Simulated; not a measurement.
**SrNbO3: a trial structure relaxed**

The task: take a trial cell of SrNbO3 to zero force and stress.

Program: an electronic-structure code. Level of theory: DFT PBE, scalar-relativistic, plane waves, PAW. These are calculated values, not measurements.

1 further run of the same task is left out (set aside as unsound or not needed).

## 1. Starting point

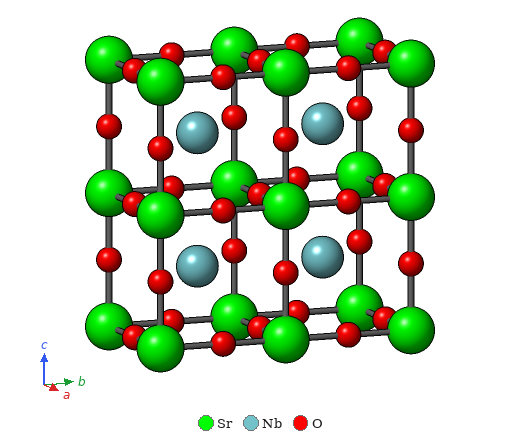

The starting structure, seen slightly off an axis (strontium green, niobium teal, oxygen red). 1×2×2 cells are drawn. Atoms on the faces are drawn again on the opposite ones.

Coordinates:

```
Sr Nb O
1.0
     4.09522    0.00000    0.00000
     0.00000    4.09522    0.00000
     0.00000    0.00000    4.09522
Sr Nb O
1 1 3
Direct
  0.00000 0.00000 0.00000
  0.50000 0.50000 0.50000
  0.50000 0.00000 0.00000
  0.00000 0.50000 0.00000
  0.00000 0.00000 0.50000
```

A structure generator made this guess: species swapped into a database cell of NaOsO3 (Pm-3m, No. 221), with Nb on the Na sites and Sr on the Os sites. Lengths come from tabulated atomic sizes and are only a guess.

## 2. The guess as it stands, on a coarse mesh

Input file input.yaml:

```yaml
crystal:
  lattice:
    - [4.09521573, 0.0, 0.0]
    - [0.0, 4.09521573, 0.0]
    - [0.0, 0.0, 4.09521573]
  atoms:
    - { symbol: Sr, position: [0.0, 0.0, 0.0] }
    - { symbol: Nb, position: [0.5, 0.5, 0.5] }
    - { symbol: O, position: [0.5, 0.0, 0.0] }
    - { symbol: O, position: [0.0, 0.5, 0.0] }
    - { symbol: O, position: [0.0, 0.0, 0.5] }
basis:
  ecutwfc: 420
kpoints:
  mp_grid: { grid: [4, 4, 4] }
hamiltonian:
  xc: pbe
scf:
  occupations: { method: gaussian, width: 0.1 }
  lower_state_search: "off"
output:
  forces: true
  stress: true
  eigenvalues: true
```

Started as:

```bash
$ dft run input.yaml --threads 1 --pin off --max-ram 2560MiB --backend cpu --events-out ev --progress --plain --runs-dir out
```

The program printed (excerpt; [...] marks lines left out):

```text
Warning: RAYON_NUM_THREADS=1 ignored (pool sized by the plan → 1); use --threads N
[...]
Pseudopotentials: kind: paw
Pseudopotential: Sr, paw, valence charge 10, recommended cutoff 420 eV (normal), Sr.paw
Pseudopotential: Nb, paw, valence charge 13, recommended cutoff 420 eV (normal), Nb.paw
Pseudopotential: O, paw, valence charge 6, recommended cutoff 420 eV (normal), O.paw
Functional definition: PBE
[...]
Crystal: 5 atoms, lattice volume = 68.680 Å³
Basis set: ecut = 420 eV, 1357 PW (Γ), exchange–correlation on 60×60×60 points (8 copies of the dense FFT grid, shifted against one another)
Bands: 26, of which v1, the nominal top of the filled ones, is band 21 counted from 1 (20 counted from 0)
Symmetry: 48 space group operations
Space group: Pm-3m (ITA 221), of the structure as read, at distance tolerance 4.1e-5 Å
k-points: 10 of 64
[...]
SCF iter   1: F=—  HF=-9790.424459 eV  |F-HF|=—  |Δ(HF+E_count)|=         —  Δρ=1.78e-2  dr2=1.42e-1  ethr=1.77e-3  ⟨swp⟩=6.1  Hψ=1316  notcnv=0
[...]
SCF iter   7: F=-9790.404832 eV  HF=-9790.404832 eV  |F-HF|=1.85e-8  |Δ(HF+E_count)|=   9.06e-8  Δρ=8.85e-6  dr2=2.03e-8  ethr=2.44e-10  ⟨swp⟩=4.7  Hψ=1166  notcnv=0
[...]
SCF converged after 7 iterations
Free energy (F): -9790.404832 eV
[...]
E sigma→0 (E₀):  -9790.370941 eV
Entropy (-TS):   -0.067782 eV (-13.556 meV/atom)
Fermi energy:    10.720416 eV
[...]
--- Forces (eV/Å), atoms counted from 1 ---
  atom   1  Sr    -0.00000000    -0.00000000    -0.00000000
  atom   2  Nb     0.00000000     0.00000000     0.00000000
  atom   3  O      0.00000000    -0.00000000    -0.00000000
  atom   4  O      0.00000000     0.00000000     0.00000000
  atom   5  O      0.00000000     0.00000000     0.00000000
[...]
--- Stress (GPa, compression-positive) ---
       21.764166       0.000000       0.000000
       -0.000000      21.764166       0.000000
        0.000000       0.000000      21.764166
  P = ⅓ Tr σ = 21.7642 GPa (217.642 kbar)
--- Band table (eV; the first three rows and the last of 10) ---
  k-point 0: bands = ["-46.0466", "-21.9871", "-21.9871", "-21.9871", "-20.7972", "-7.1161", "-7.1161", "-6.8041", "-4.0644", "-4.0644", "-4.0644", "7.6487", "7.6487", "7.6487", "7.9538", "7.9538", "7.9538", "9.8306", "9.8306", "10.5186", "10.5186", "10.5186", "10.8206", "10.8206", [...]
[...]
```

Wall time 1.5 s (1 thread of Intel Xeon at 2.70GHz, shared host); peak memory 0.34 GiB.

Read-out: pressure 21.8 GPa, largest force 0.00 eV/Å, gap on this mesh none (metal). A cheap, loose relaxation comes first.

## 3. Coarse relaxation

input.yaml, as its differences from that of step 2:

```diff
@@ -24 +24,9 @@
   eigenvalues: true
+  populations: true
+magnetization:
+  spin_polarized: true
+relax:
+  adjacent_minimum: "off"
+  f_tol: 0.04
+  max_steps: 70
+  cell: { stress_tol: 0.4 }
```

Started as:

```bash
$ dft run input.yaml --threads 1 --pin off --max-ram 2560MiB --backend cpu --events-out ev --progress --plain --runs-dir out
```

The program printed:

```text
Warning: RAYON_NUM_THREADS=1 ignored (pool sized by the plan → 1); use --threads N
band count auto-derived: 27 (N_el = 41.0; filled up to band 21; 26 by the electrons, moments and atoms)
Engine: dft, x86_64-unknown-linux-gnu
Pseudopotentials: kind: paw
Pseudopotential: Sr, paw, valence charge 10, recommended cutoff 420 eV (normal), Sr.paw
Pseudopotential: Nb, paw, valence charge 13, recommended cutoff 420 eV (normal), Nb.paw
Pseudopotential: O, paw, valence charge 6, recommended cutoff 420 eV (normal), O.paw
Functional definition: PBE
  parameter kappa = 0.804
  parameter beta = 0.06672455060314922
  exchange = pbe_x(kappa = kappa, mu = beta*pi^2/3)
  correlation = pbe_c(beta = beta)
Crystal: 5 atoms, lattice volume = 68.680 Å³
Basis set: ecut = 420 eV, 1357 PW (Γ), exchange–correlation on 60×60×60 points (8 copies of the dense FFT grid, shifted against one another)
Bands: 27, of which v1, the nominal top of the filled ones, is band 21 counted from 1 (20 counted from 0)
Symmetry: 48 space group operations
Space group: Pm-3m (ITA 221), of the structure as read, at distance tolerance 4.1e-5 Å
k-points: 10 of 64
Non-local potential: Sr, projectors of the file, l = 0: 3, l = 1: 2, l = 2: 2
Non-local potential: Nb, projectors of the file, l = 0: 3, l = 1: 2, l = 2: 2, l = 3: 1
Non-local potential: O, projectors of the file, l = 0: 2, l = 1: 2, l = 2: 1
PAW form: soft (Blöchl's): semilocal exchange-correlation on the pseudo side does not see the compensation charge
PAW one-centre angular grid: Sr, 110 points (default); XC on 64 Gauss nodes
PAW one-centre angular grid: Nb, 590 points (default); XC on 64 Gauss nodes
PAW one-centre angular grid: O, 110 points (default); XC on 64 Gauss nodes
Initial density: superposition of atomic densities (chi_scale 0.1, normalization cell, long waves kept (reshape's long-wave potential 0.00 eV rms))
Initial wavefunctions: pseudopotential atomic-orbital guess
Functional: x = pbe(κ = 0.804, μ = 0.2195149727645171), c = pbe(β = 0.06672455060314922)
SCF iter   1: F=—  HF=-9796.338916 eV  |F-HF|=—  |Δ(HF+E_count)|=         —  Δρ=5.69e-2 (↑5.69e-2 ↓5.69e-2)  dr2=2.46e1  dr2_m=0.00e0  M=0.000 μB ∫|m|=0.000 μB  β_m=0.30  ethr=3.10e-3  ⟨swp⟩=8.1  Hψ=1445  notcnv=0
preconditioner: auto → Kerker (q_TF=auto, 2.504 Å⁻¹)  [metal: Δε(μ)=0.072 eV  Ē_g=12.023 eV  σ=0.100 eV  W_gap=0.38  n_scr=18 (ndim 8)  ℏωp=24.9 eV  f_vac=0.000  D(μ)=4.86/eV (n_scr^D=56)]
spin=Collinear: Kerker preconditioning applied to the charge; magnetization (m = ρ↑ − ρ↓) channel mixes plain (no charge-response kernel on spin).
SCF iter   2: F=—  HF=-9793.084298 eV  |F-HF|=—  |Δ(HF+E_count)|=    3.25e0  Δρ=4.02e-2 (↑4.02e-2 ↓4.02e-2)  dr2=1.23e1  dr2_m=0.00e0  M=0.000 μB ∫|m|=0.000 μB  β_m=0.57  ethr=3.10e-3  ⟨swp⟩=3.4  Hψ=543  notcnv=0  defer=7
SCF iter   3: F=—  HF=-9791.581009 eV  |F-HF|=—  |Δ(HF+E_count)|=    1.50e0  Δρ=5.33e-2 (↑5.33e-2 ↓5.33e-2)  dr2=1.24e1  dr2_m=0.00e0  M=0.000 μB ∫|m|=0.000 μB  β_m=0.78  ethr=3.10e-3  ⟨swp⟩=3.4  Hψ=640  notcnv=0  defer=9
SCF iter   4: F=—  HF=-9791.177685 eV  |F-HF|=—  |Δ(HF+E_count)|=   4.03e-1  Δρ=4.02e-2 (↑4.02e-2 ↓4.02e-2)  dr2=9.67e0  dr2_m=0.00e0  M=0.000 μB ∫|m|=0.000 μB  β_m=0.68  ethr=3.10e-3  ⟨swp⟩=2.8  Hψ=632  notcnv=0  defer=8
SCF iter   5: F=—  HF=-9785.506482 eV  |F-HF|=—  |Δ(HF+E_count)|=    5.67e0  Δρ=1.05e-1 (↑9.47e-2 ↓1.05e-1)  dr2=7.07e0  dr2_m=5.35e0  M=6.207 μB ∫|m|=6.207 μB  ethr=3.10e-3  ⟨swp⟩=2.0  Hψ=374  notcnv=0  defer=8
Mixer restart at iter 5: flushing history
SCF iter   6: F=—  HF=-9789.980991 eV  |F-HF|=—  |Δ(HF+E_count)|=         —  Δρ=5.02e-2 (↑5.02e-2 ↓5.00e-2)  dr2=2.67e-1  dr2_m=1.55e0  M=2.687 μB ∫|m|=2.864 μB  β_m=0.68  ethr=3.10e-3  ⟨swp⟩=4.5  Hψ=1403  notcnv=0  defer=10
SCF iter   7: F=—  HF=-9790.749239 eV  |F-HF|=—  |Δ(HF+E_count)|=   7.68e-1  Δρ=4.24e-2 (↑4.24e-2 ↓2.01e-2)  dr2=6.82e-1  dr2_m=5.66e-1  M=2.500 μB ∫|m|=2.720 μB  β_m=0.84  ethr=6.51e-4  ⟨swp⟩=2.5  Hψ=963  notcnv=0  defer=14
SCF iter   8: F=—  HF=-9791.109323 eV  |F-HF|=—  |Δ(HF+E_count)|=   3.60e-1  Δρ=3.04e-2 (↑3.04e-2 ↓1.84e-2)  dr2=2.17e0  dr2_m=6.30e-2  M=2.496 μB ∫|m|=2.610 μB  β_m=0.69  ethr=6.51e-4  ⟨swp⟩=2.5  Hψ=1039  notcnv=0  defer=14
SCF iter   9: F=—  HF=-9790.909508 eV  |F-HF|=—  |Δ(HF+E_count)|=   2.00e-1  Δρ=3.60e-3 (↑2.44e-3 ↓3.60e-3)  dr2=1.68e-2  dr2_m=2.68e-3  M=2.500 μB ∫|m|=2.671 μB  β_m=0.82  ethr=6.51e-4  ⟨swp⟩=2.2  Hψ=955  notcnv=0  defer=14
SCF iter  10: F=—  HF=-9790.913044 eV  |F-HF|=—  |Δ(HF+E_count)|=   3.54e-3  Δρ=1.88e-3 (↑1.88e-3 ↓1.52e-3)  dr2=1.30e-3  dr2_m=1.39e-3  M=2.500 μB ∫|m|=2.699 μB  β_m=0.91  ethr=4.09e-5  ⟨swp⟩=1.8  Hψ=643  notcnv=0  defer=14
SCF iter  11: F=—  HF=-9790.913761 eV  |F-HF|=—  |Δ(HF+E_count)|=   7.18e-4  Δρ=4.82e-4 (↑4.82e-4 ↓2.12e-4)  dr2=1.37e-4  dr2_m=5.74e-5  M=2.500 μB ∫|m|=2.713 μB  β_m=0.88  ethr=3.17e-6  ⟨swp⟩=2.2  Hψ=943  notcnv=0  defer=14
SCF iter  12: F=—  HF=-9790.913788 eV  |F-HF|=—  |Δ(HF+E_count)|=   2.67e-5  Δρ=9.45e-5 (↑9.45e-5 ↓3.73e-5)  dr2=4.28e-6  dr2_m=1.42e-6  M=2.500 μB ∫|m|=2.713 μB  β_m=0.94  ethr=3.34e-7  ⟨swp⟩=1.6  Hψ=615  notcnv=0  defer=14
SCF iter  13: F=—  HF=-9790.913718 eV  |F-HF|=—  |Δ(HF+E_count)|=   6.99e-5  Δρ=1.77e-5 (↑1.77e-5 ↓9.08e-6)  dr2=2.43e-7  dr2_m=4.24e-8  M=2.500 μB ∫|m|=2.714 μB  β_m=0.97  ethr=1.04e-8  ⟨swp⟩=2.0  Hψ=872  notcnv=0  defer=14
iter 14 did not close the SCF: its close was put off until two iterations running show no level that it waits for move by more than its bar (scf_convergence_deferred on its scf_iter line)
SCF iter  14: F=-9790.913718 eV  HF=-9790.913718 eV  |F-HF|=1.02e-8  |Δ(HF+E_count)|=   1.38e-7  Δρ=3.78e-6 (↑3.78e-6 ↓1.86e-6)  dr2=2.79e-8  dr2_m=2.15e-9  M=2.500 μB ∫|m|=2.714 μB  β_m=0.98  ethr=2.44e-10  ⟨swp⟩=7.5  Hψ=2349  notcnv=0
iter 15 did not close the SCF: its close was put off until two iterations running show no level that it waits for move by more than its bar (scf_convergence_deferred on its scf_iter line)
SCF iter  15: F=-9790.913718 eV  HF=-9790.913718 eV  |F-HF|=4.98e-10  |Δ(HF+E_count)|=   5.66e-9  Δρ=6.95e-7 (↑6.95e-7 ↓5.82e-7)  dr2=1.30e-9  dr2_m=3.59e-11  M=2.500 μB ∫|m|=2.714 μB  β_m=0.99  ethr=6.79e-11  ⟨swp⟩=1.9  Hψ=1488  notcnv=0
SCF iter  16: F=-9790.913718 eV  HF=-9790.913718 eV  |F-HF|=3.69e-10  |Δ(HF+E_count)|=   1.02e-9  Δρ=6.79e-7 (↑6.79e-7 ↓1.17e-7)  dr2=5.08e-10  dr2_m=7.98e-11  M=2.500 μB ∫|m|=2.714 μB  ethr=3.16e-12  ⟨swp⟩=1.0  Hψ=1468  notcnv=0
SCF 1 converged in 16 iterations: F = -9790.913718 eV  dr2 = 5.08e-10
relax step   1: F+E_penalty+E_count = -9790.91371823 eV  Δ(F+E_penalty+E_count) = +0.000e0 eV  max|allowed force component| = 6.143e-29 eV/Å  Δτ_max = 0.0000 Å  P = +23.165 GPa  Ω = 68.680 Å³  (16 SCF iters, dr2 threshold 1.00e-7 eV, accepted)
[... from here on, the SCF cycles and remarks between the steps are left out ...]
relax step   2: F+E_penalty+E_count = -9791.70015024 eV  Δ(F+E_penalty+E_count) = -7.864e-1 eV  max|allowed force component| = 4.996e-30 eV/Å  Δτ_max = 0.0000 Å  P = +3.687 GPa  Ω = 79.222 Å³  energy of the carried Pulay correction = -3.107e-2 eV  (10 SCF iters, dr2 threshold 5.00e-7 eV, accepted)
relax step   3: F+E_penalty+E_count = -9791.72565890 eV  Δ(F+E_penalty+E_count) = -2.551e-2 eV  max|allowed force component| = 5.624e-30 eV/Å  Δτ_max = 0.0000 Å  P = +0.691 GPa  Ω = 81.590 Å³  energy of the carried Pulay correction = -3.745e-2 eV  (8 SCF iters, dr2 threshold 5.00e-7 eV, accepted)
relax step   4: F+E_penalty+E_count = -9791.72542669 eV  Δ(F+E_penalty+E_count) = +2.322e-4 eV  max|allowed force component| = 4.915e-30 eV/Å  Δτ_max = 0.0000 Å  P = +0.028 GPa  Ω = 82.156 Å³  energy of the carried Pulay correction = -3.894e-2 eV  (7 SCF iters, dr2 threshold 5.00e-7 eV, accepted)
relax step   5: F+E_penalty+E_count = -9791.82821468 eV  Δ(F+E_penalty+E_count) = -1.028e-1 eV  max|allowed force component| = 1.786e-30 eV/Å  Δτ_max = 0.0000 Å  P = +1.801 GPa  Ω = 82.156 Å³  stress off target by 1.80e0 GPa  SCF on the basis re-selected at this cell (its energy is not comparable with the rows above)  (8 SCF iters)
relax step   6: F+E_penalty+E_count = -9791.83385357 eV  Δ(F+E_penalty+E_count) = -5.639e-3 eV  max|allowed force component| = 9.125e-30 eV/Å  Δτ_max = 0.0000 Å  P = +0.333 GPa  Ω = 83.738 Å³  energy of the carried Pulay correction = -4.759e-3 eV  (7 SCF iters, dr2 threshold 5.00e-7 eV, accepted)
relax step   7: F+E_penalty+E_count = -9791.83985114 eV  Δ(F+E_penalty+E_count) = -5.998e-3 eV  max|allowed force component| = 5.969e-30 eV/Å  Δτ_max = 0.0000 Å  P = +0.354 GPa  Ω = 83.738 Å³  stress off target by 3.54e-1 GPa  SCF on the basis re-selected at this cell (its energy is not comparable with the rows above)  (6 SCF iters)
basis re-selected at this cell: Δ(F+E_penalty+E_count) = -5.998e-3 eV, ΔP = +0.022 GPa vs the last step (what re-selecting the basis moved, of the pressure what is left beyond the Pulay correction that the steps carried, after the strain that the cell walked since its last selection, with what the two solves' SCF thresholds leave and, on support functions, any second-order correction that the steps lacked; it is no measure of the basis error at this ecutwfc). This SCF's stress stands 3.54e-1 GPa from its target on what of the cell is left free (relax.cell.stress_tol is 4.00e-1 GPa) and its largest allowed force component is 5.97e-30 eV/Å (relax.f_tol is 4.00e-2 eV/Å): within both
SCF converged after 6 iterations
Magnetization: 2.5000 μB (21.7500 up, 19.2500 down)
Absolute magnetization: 3.0771 μB (∫|ρ↑−ρ↓|, with the PAW one-centre terms)
Spin contamination: 0.1738 ħ² per cell (⟨S²⟩ above its minimum at these occupations)
Per-site moments (μB) at R_I (Å): [(0.06865366927333691, 0.9023342375525503), (1.9716350514565644, 1.2760933165404027), (0.01407578255903215, 0.9023342375525503), (0.014075782559032112, 0.9023342375525503), (0.014075782559032003, 0.9023342375525503)]
Free energy (F): -9791.839851 eV
Harris-Foulkes:  -9791.839851 eV  (|F-HF|=5.40e-10)
Internal energy: -9791.820167 eV  (E = F + TS)
E sigma→0 (E₀):  -9791.830009 eV
Entropy (-TS):   -0.019684 eV (-3.937 meV/atom)
Fermi energy:    7.247569 eV
--- Per-component energies (eV) ---
  E_band       = -279.042688
  E_kinetic    = 1152.772721
  E_local      = -2589.803458  (includes V_loc(G=0)·N_el)
  E_nonlocal   = 472.635243
  E_hartree    = 793.728970
  E_xc         = -564.613566
  E_vxc        = -649.746326  (∫ρ·V_xc dr)
  E_paw        = -6240.531157  (= ΣΔE_a)
  E_vpaw       = -252.366125  (= ΣTr[D̂ρ^β])
  E_aug_tail   = 0.006976  (compensation charges beyond the density's cutoff)
  E_ewald      = -2816.015896
  E_smearing   = -0.019684  (= −TS)
  E_closure    = -0.000000  (closes the sum)
  Σ components = -9791.839851   (vs F -9791.839851, Δ=0.00e0)
--- Forces (eV/Å), atoms counted from 1 ---
  atom   1  Sr     0.00000000    -0.00000000    -0.00000000
  atom   2  Nb     0.00000000     0.00000000     0.00000000
  atom   3  O     -0.00000000     0.00000000    -0.00000000
  atom   4  O      0.00000000     0.00000000     0.00000000
  atom   5  O     -0.00000000    -0.00000000     0.00000000
  max |Σ_I F_I| component: 4.34e-30 eV/Å
--- Stress (GPa, compression-positive) ---
        0.354209       0.000000      -0.000000
        0.000000       0.354209       0.000000
       -0.000000       0.000000       0.354209
  P = ⅓ Tr σ = 0.3542 GPa (3.542 kbar)
--- Band table (eV; the first three rows and the last of 20) ---
  k-point 0 ↑: bands = ["-49.6514", "-25.6732", "-25.6732", "-25.6732", "-23.4396", "-9.1218", "-9.1161", "-9.1161", "-6.2557", "-6.2557", "-6.2557", "5.4997", "5.4997", "5.4997", "5.9014", "5.9014", "5.9014", "6.2305", "6.2305", "6.9716", "6.9716", "6.9716", "7.1942", "7.1942", "7.1942", "7.5845", "15.4603"]
[... 3 lines left out ...]
--- Relaxed structure (5 steps of the walk, 5 accepted, 2 SCFs on fresh bases) ---
  F+E_penalty+E_count = -9791.83985114 eV   max|allowed force component| = 5.969e-30 eV/Å   (the final SCF, on the basis selected at the relaxed cell)
  cell:  # Å, volume = 83.7376 Å³
    - [4.374953879042668, 2.8888949165808538e-34, 3.9802552184002877e-33]
    - [1.0592614694129794e-33, 4.374953879042668, 0.0]
    - [1.9259299443872355e-33, 0.0, 4.374953879042668]
  atoms:
    - { symbol: Sr, position: [1.63033099615061e-33, -5.768863524840391e-34, 1.2541007662697004e-34] }
    - { symbol: Nb, position: [0.5, 0.5, 0.5] }
    - { symbol: O, position: [0.5, 2.3827914559123043e-34, 1.2541007662696288e-34] }
    - { symbol: O, position: [-6.270503831348045e-34, 0.5, 1.254100766269629e-34] }
    - { symbol: O, position: [-1.2541007662691375e-34, 1.1286906896427566e-34, 0.5] }
--- Löwdin populations: 5 sites ---
  site symbol       q [e]    m [muB]
     0     Sr      8.1976     0.0705
     1     Nb     11.8444     2.3887
     2      O      6.8510     0.0036
     3      O      6.8510     0.0036
     4      O      6.8510     0.0036
  spilling = 0.009874 (of n_electrons = 41.000000)
```

Wall time 27 s (1 thread of Intel Xeon at 2.70GHz, shared host); peak memory 0.38 GiB.

The steps of the relaxation:

| step | E - E(step 1) (eV/cell) | largest force component (eV/Å) | pressure (GPa) | volume (Å³) |
| --- | --- | --- | --- | --- |
| 1 | 0.0000 | 0.0000 | 23.16 | 68.68 |
| 2 | -0.7864 | 0.0000 | 3.69 | 79.22 |
| 3 | -0.8119 | 0.0000 | 0.69 | 81.59 |
| 4 | -0.8117 | 0.0000 | 0.03 | 82.16 |
| 5 | -0.9145 | 0.0000 | 1.80 | 82.16 |
| 6 | -0.9201 | 0.0000 | 0.33 | 83.74 |
| 7 | -0.9261 | 0.0000 | 0.35 | 83.74 |

Step 1 is the start. Steps 5, 7 each repeat the geometry before them on a plane-wave basis chosen anew, so the energy can jump there without any move.

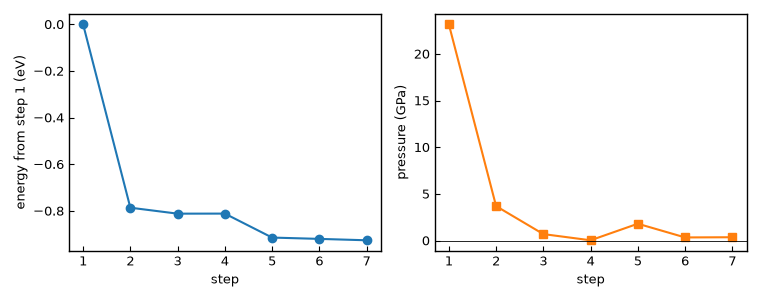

Energy and pressure along the relaxation.

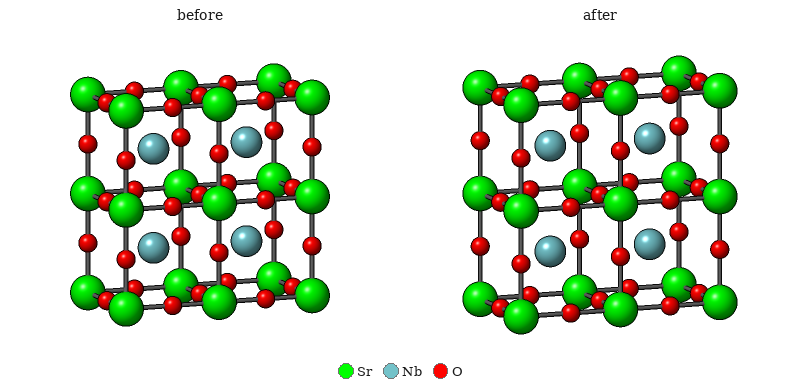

Before and after, at one scale.

|  | before | after | change |
| --- | --- | --- | --- |
| a (Å) | 4.095 | 4.375 | +6.8 % |
| b (Å) | 4.095 | 4.375 | +6.8 % |
| c (Å) | 4.095 | 4.375 | +6.8 % |
| volume (Å³/atom) | 13.74 | 16.75 | +21.9 % |
| shortest distance (Å) | 2.048 | 2.187 | +6.8 % |
| space group (0.01 Å) | Pm-3m | Pm-3m | same |

Forces and stress were held to the start's 48 operations: a distortion of lower symmetry was not tested.

Per atom:

```
atom  moment in the atom's sphere (μB)  Löwdin electrons
 Sr1                              0.07              8.20
 Nb2                              1.97             11.84
  O3                              0.01              6.85
  O4                              0.01              6.85
  O5                              0.01              6.85
```

The Löwdin counts miss 0.40 of the 41 electrons, which the atomic orbitals do not span, so they are no charges.

(Continued in part 2 of 2.)
